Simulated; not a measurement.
**AlPH (quartet): one geometry, many settings at distance Al1–H3 = 1.922 Å**

Aim: run AlPH (quartet) at one geometry under a spread of methods and options, and see what each costs and gives.

Method: the settings change from run to run; program: unnamed code, Gaussian basis.

18 further runs of the same task are left out: 14 that didn't finish, 4 set aside as unsound or not needed.

## (1) The system

The geometry derives from a PBE0/def2-TZVP stationary point (not a proven minimum). One bond is set to the value named and the two fragments are kept rigid.

3 atoms, charge 0, spin multiplicity 4.

Atoms are counted from 1 here; the program's logs count them from 0.

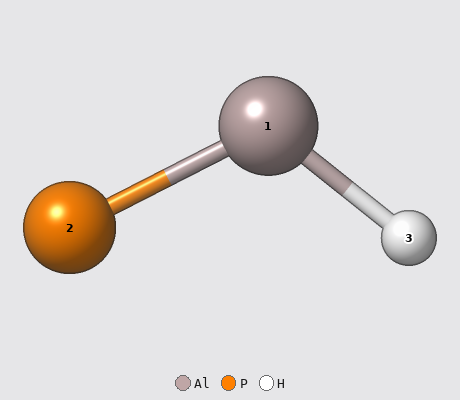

The geometry (aluminium light grey, phosphorus orange, hydrogen white); atoms are numbered from 1 in the order of the file.

## (2) MRCISD+Q(5,5)/6-31G

in.yaml

```yaml
crystal:
  periodic: [false, false, false]
  atoms:
    - {symbol: Al, position_ang: [0.000000, -0.112339, 1.235228]}
    - {symbol: P, position_ang: [0.000000, 0.046366, -1.145721]}
    - {symbol: H, position_ang: [0.000000, 1.582361, 2.141912]}
basis:
  gaussian: {orbitals: 6-31G, fitting: {mean_field: def2-universal-jkfit}}
magnetization: {spin_polarized: false, initial_magnetization: 3}
correlation: {method: fic_mrcisd_q, electrons: outside_noble_gas, active_space: {window: {electrons: 5, orbitals: 5}}}
```

The run is started by

```
> dft run in.yaml --threads 1 --pin off --events-out ev --progress --plain --max-ram 2393MiB
```

What it wrote (excerpt; [...] marks lines left out):

```text
Functional definition: HF
  name "HF"
  cite "Fock, Z. Phys. 61, 126 (1930) doi:10.1007/BF01340294"
  parent pbe
[...]
274 factors; integrals over basis functions are off by at most 1.2e-1 eV
[...]
mean field -15867.04167848 eV, -583.1030266169 hartree, gradient 1.2e-6 eV, S^2 3.750000; 5 other end points of the search recorded, 0 dependent functions left out
reference -15867.04167848 eV, -583.1030266169 hartree; 16, 13 occupied and 12, 15 virtual orbitals, 274 factors
state -15867.57698533 eV, -583.1226987808 hartree
contracted CI cycle   1: correlation 0.00000000 eV, 0.0000000000 hartree, residual 6.76e0 eV
contracted CI cycle   2: correlation -1.36621994 eV, -0.0502076568 hartree, residual 1.35e0 eV
contracted CI cycle   3: correlation -1.44657515 eV, -0.0531606561 hartree, residual 5.39e-1 eV
contracted CI cycle   4: correlation -1.45859405 eV, -0.0536023427 hartree, residual 2.12e-1 eV
contracted CI cycle   5: correlation -1.46042326 eV, -0.0536695651 hartree, residual 9.68e-2 eV
contracted CI cycle   6: correlation -1.46073083 eV, -0.0536808679 hartree, residual 4.61e-2 eV
contracted CI cycle   7: correlation -1.46079565 eV, -0.0536832502 hartree, residual 2.02e-2 eV
contracted CI cycle   8: correlation -1.46080933 eV, -0.0536837528 hartree, residual 9.67e-3 eV
contracted CI cycle   9: correlation -1.46081224 eV, -0.0536838595 hartree, residual 4.33e-3 eV
contracted CI cycle  10: correlation -1.46081292 eV, -0.0536838845 hartree, residual 2.16e-3 eV
contracted CI cycle  11: correlation -1.46081306 eV, -0.0536838898 hartree, residual 1.05e-3 eV
state -15867.57698533 eV, -583.1226987808 hartree; corrected -15869.13090878 eV, -583.1798044145 hartree
state -15867.19386380 eV, -583.1086193243 hartree
contracted CI cycle   1: correlation 0.00000000 eV, 0.0000000000 hartree, residual 7.71e0 eV
contracted CI cycle   2: correlation -1.71115482 eV, -0.0628837797 hartree, residual 1.51e0 eV
contracted CI cycle   3: correlation -1.79469846 eV, -0.0659539518 hartree, residual 4.33e-1 eV
contracted CI cycle   4: correlation -1.80139199 eV, -0.0661999344 hartree, residual 1.34e-1 eV
contracted CI cycle   5: correlation -1.80220163 eV, -0.0662296882 hartree, residual 6.02e-2 eV
contracted CI cycle   6: correlation -1.80238269 eV, -0.0662363420 hartree, residual 3.06e-2 eV
contracted CI cycle   7: correlation -1.80242718 eV, -0.0662379772 hartree, residual 1.46e-2 eV
contracted CI cycle   8: correlation -1.80243546 eV, -0.0662382815 hartree, residual 5.98e-3 eV
contracted CI cycle   9: correlation -1.80243692 eV, -0.0662383352 hartree, residual 2.26e-3 eV
contracted CI cycle  10: correlation -1.80243718 eV, -0.0662383448 hartree, residual 1.08e-3 eV
state -15867.19386380 eV, -583.1086193243 hartree; corrected -15869.12098087 eV, -583.1794395704 hartree
state -15867.57698533 eV, -583.1226987808 hartree; corrected -15869.13090878 eV, -583.1798044145 hartree
Total energy: -15869.13090878 eV, -583.1798044145 hartree
```

It took 1.2 s on 1 thread of Arm Neoverse V2, shared host.

From the report: 17 determinants; active occupations 1.96, 1.00, 1.00, 1.00, 0.04.

## (3) BCCD on ROHF/6-31G

in.yaml

```yaml
crystal:
  periodic: [false, false, false]
  atoms:
    - {symbol: Al, position_ang: [0.000000, -0.112339, 1.235228]}
    - {symbol: P, position_ang: [0.000000, 0.046366, -1.145721]}
    - {symbol: H, position_ang: [0.000000, 1.582361, 2.141912]}
basis:
  gaussian: {orbitals: 6-31G}
magnetization: {spin_polarized: false, initial_magnetization: 3}
correlation: {method: bccd, electrons: valence}
```

Launched as before.

What it wrote (excerpt; [...] marks lines left out):

```text
Functional definition: HF
  name "HF"
  cite "Fock, Z. Phys. 61, 126 (1930) doi:10.1007/BF01340294"
  parent pbe
[...]
310 factors; integrals over basis functions are off by at most 1.4e-4 eV
[...]
mean field -15867.04164936 eV, -583.1030255468 hartree, gradient 1.4e-6 eV, S^2 3.750000; 7 other end points of the search recorded, 0 dependent functions left out
determinant -15867.04164936 eV, -583.1030255468 hartree, with singles and doubles -15869.07160447 eV, -583.1776250212 hartree
determinant -15865.35665533 eV, -583.0411031584 hartree, with singles and doubles -15867.72378154 eV, -583.1280934422 hartree
determinant -15865.08248954 eV, -583.0310277515 hartree, with singles and doubles -15867.36494233 eV, -583.1149063445 hartree
determinant -15864.80168469 eV, -583.0207083634 hartree, with singles and doubles -15867.26758173 eV, -583.1113284082 hartree
10 core orbitals not correlated: weight in the atoms' cores, before any rotation towards them, 1.000 or more for the frozen orbitals, at most 0.000 for the correlated occupied ones
reference -15867.04164936 eV, -583.1030255468 hartree; 6, 3 occupied and 12, 15 virtual orbitals, 310 factors
second order -1.38213432 eV of doubles, -0.04755606 eV of singles
cycle   1  -2.03131647 eV  change   -1.4e-3 eV  update   1.1e-2
[...]
cycle  11  -2.02622082 eV  change    2.9e-7 eV  update   6.8e-6
Total energy: -15869.06787018 eV, -583.1774877886 hartree
```

It took 0.81 s on 1 thread of Arm Neoverse V2, shared host.

From the report: correlation -2.0262 eV; largest double amplitude 0.04.

## (4) CASCI(3,5)/6-31G

in.yaml: that of step 3 with these lines changed.

```diff
@@ -9,2 +9,2 @@
 magnetization: {spin_polarized: false, initial_magnetization: 3}
-correlation: {method: bccd, electrons: valence}
+correlation: {active_space: {window: {electrons: 3, orbitals: 5}, fixed_orbitals: true, states: [{multiplicity: 4, weights: [0.5, 0.5, 0.5]}], root: 0}}
```

The command is unchanged.

What it wrote:

```text
Functional definition: HF
  name "HF"
  cite "Fock, Z. Phys. 61, 126 (1930) doi:10.1007/BF01340294"
  parent pbe
  exchange = exact_x
  correlation = 0
559 factors; integrals over basis functions are off by at most 1.2e-7 eV
mean field evaluation 1: about -15866.2994 eV, gradient 6.4e0 eV
mean field evaluation 2: about -15866.3021 eV, gradient 6.4e0 eV
mean field evaluation 4: about -15867.0028 eV, gradient 1.0e0 eV
mean field evaluation 8: about -15867.0417 eV, gradient 4.7e-3 eV
mean field evaluation 16: about -15865.3580 eV, gradient 9.3e-2 eV
mean field evaluation 32: about -15867.0388 eV, gradient 4.2e-1 eV
mean field -15867.04173492 eV, -583.1030286913 hartree, gradient 1.4e-6 eV, S^2 3.750000; 5 other end points of the search recorded, 0 dependent functions left out
reference -15867.04173492 eV, -583.1030286913 hartree; 16, 13 occupied and 12, 15 virtual orbitals, 559 factors
state -15867.04770080 eV, -583.1032479333 hartree
state -15864.32313749 eV, -583.0031220784 hartree
state -15861.57206248 eV, -582.9020219366 hartree
Total energy: -15867.04770080 eV, -583.1032479333 hartree
```

Run time: 0.36 s. Hardware: 1 thread of Arm Neoverse V2, shared host.

From the report: 6 determinants; active occupations (of the averaged states) 1.00, 0.93, 0.40, 0.40, 0.27.

## (5) CCSDT(Q)/STO-3G

in.yaml

```yaml
crystal:
  periodic: [false, false, false]
  atoms:
    - {symbol: Al, position_ang: [0.000000, -0.112339, 1.235228]}
    - {symbol: P, position_ang: [0.000000, 0.046366, -1.145721]}
    - {symbol: H, position_ang: [0.000000, 1.582361, 2.141912]}
basis:
  gaussian: {orbitals: STO-3G}
magnetization: {spin_polarized: true, initial_magnetization: 3}
hamiltonian: {xc: {name: r2SCAN}}
correlation: {method: ccsdt_q, electrons: valence}
scf: {lower_state_search: light}
output: {forces: true}
```

The command is unchanged.

What it wrote:

```text
Functional definition: r2SCAN
  name "r2SCAN"
  cite "Furness, Kaplan, Ning, Perdew & Sun, J. Phys. Chem. Lett. 11, 8208 (2020) doi:10.1021/acs.jpclett.0c02405"
  cite "Furness, Kaplan, Ning, Perdew & Sun, J. Phys. Chem. Lett. 11, 9248 (2020) doi:10.1021/acs.jpclett.0c03077"
  parent r2scan
  parameter k0 = 0.174
  parameter k1 = 0.065
  parameter a1 = 4.9479
  exchange = r2scan_x(k0 = k0, k1 = k1, a1 = a1)
  correlation = r2scan_c
307 factors; integrals over basis functions are off by at most 3.1e-8 eV
mean field evaluation 1: about -15708.6614 eV, gradient 1.3e1 eV
mean field evaluation 2: about -15708.6572 eV, gradient 1.2e1 eV
mean field evaluation 4: about -15710.3764 eV, gradient 5.4e-1 eV
mean field evaluation 8: about -15710.3796 eV, gradient 2.4e-2 eV
mean field evaluation 16: about -15710.3796 eV, gradient 2.0e-6 eV
mean field -15710.37959068 eV, -577.3458010797 hartree, gradient 2.0e-6 eV, S^2 3.760985; 0 other end points of the search recorded, 0 dependent functions left out
10 core orbitals not correlated: weight in the atoms' cores, before any rotation towards them, 0.999 or more for the frozen orbitals, at most 0.000 for the correlated occupied ones
reference -15683.22263930 eV, -576.3478015240 hartree; 6, 3 occupied and 3, 6 virtual orbitals, 307 factors
second order -1.02709023 eV of doubles, -0.15583340 eV of singles
cycle   1  -1.43089416 eV  change   -2.5e-1 eV  update   6.6e-2
cycle   2  -1.61678884 eV  change   -1.9e-1 eV  update   3.1e-2
cycle   3  -1.67822652 eV  change   -6.1e-2 eV  update   1.5e-2
cycle   4  -1.68910217 eV  change   -1.1e-2 eV  update   5.5e-3
cycle   5  -1.69136936 eV  change   -2.3e-3 eV  update   2.6e-3
cycle   6  -1.69166579 eV  change   -3.0e-4 eV  update   1.2e-3
cycle   7  -1.69118058 eV  change    4.9e-4 eV  update   4.8e-4
cycle   8  -1.69120689 eV  change   -2.6e-5 eV  update   2.4e-4
cycle   9  -1.69132366 eV  change   -1.2e-4 eV  update   1.1e-4
cycle  10  -1.69127494 eV  change    4.9e-5 eV  update   6.3e-5
cycle  11  -1.69126944 eV  change    5.5e-6 eV  update   3.2e-5
cycle  12  -1.69126148 eV  change    8.0e-6 eV  update   1.5e-5
cycle  13  -1.69126821 eV  change   -6.7e-6 eV  update   6.9e-6
cycle  14  -1.69127190 eV  change   -3.7e-6 eV  update   3.3e-6
cycle  15  -1.69127157 eV  change    3.3e-7 eV  update   1.7e-6
cycle  16  -1.69126953 eV  change    2.0e-6 eV  update   9.5e-7
cycle  17  -1.69126928 eV  change    2.5e-7 eV  update   4.5e-7
perturbative correction -0.00014320 eV, -0.0000052625 hartree
the calculation of the forces begins
Total energy: -15684.91405178 eV, -576.4099597862 hartree
Atom 0 at     0.000000    -0.112339     1.235228 Å, force     0.000000     3.116785     1.090860 eV/Å
Atom 1 at     0.000000     0.046366    -1.145721 Å, force     0.000000     0.050708     0.744772 eV/Å
Atom 2 at     0.000000     1.582361     2.141912 Å, force    -0.000000    -3.167492    -1.835632 eV/Å
Dipole moment:    -0.000000    -0.410540     0.034560 e Å
```

Wall time 5.5 s (1 thread of Arm Neoverse V2, shared host).

From the report: ⟨S²⟩ of the determinant 3.761 (pure quartet: 3.75); correlation -1.6914 eV; T1 0.019; largest double amplitude 0.07. The orbitals are Kohn-Sham ones, so correlation energy and T1 don't compare with those on Hartree-Fock orbitals.

(Continued in part 2 of 2.)
